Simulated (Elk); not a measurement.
# BP: ε₂ on two meshes of k-points

BP in the cubic space group F4̄3m, a = 4.538 Å. Two runs with PBEsol in Elk differ in the mesh of k-points alone. The plot shows ε₂, with Lorentzian lines of 0.20 eV full width.

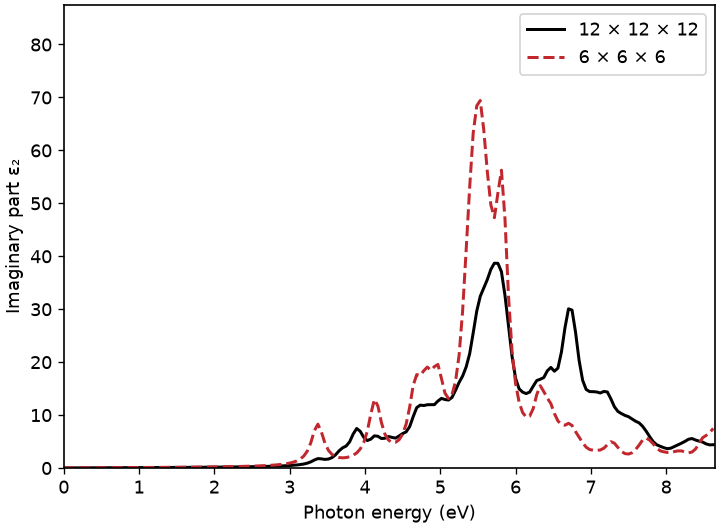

The two curves differ by up to 56 % of the tallest peak. The coarse mesh has peaks at 4.1 and 5.5 eV where the fine one gives less than two thirds of the height. With few points each transition shows as a line of its own, so such peaks belong largely to the sampling, not to the crystal. The finer curve still shows ripples too, so it isn't settled either. The dielectric constant ε∞ changes as well, from 10.74 to 9.50.

Values given without a source come from calculations.

Wall times in the study that this comes from, which may hold more runs than are used here (Elk, PBEsol, LAPW, BP, 2 atoms), all on 4 threads of Arm Neoverse V1, shared host:

| run | k-mesh | wall time |
| --- | --- | --- |
| SCF | 12×12×12 | 17 s |
| independent-particle spectrum | 12×12×12 | 1.1 s |
| SCF | 6×6×6 | 3.7 s |
| independent-particle spectrum | 6×6×6 | 0.24 s |

Each time is that of one step. Some steps read the files of earlier runs, which need not all be listed here.
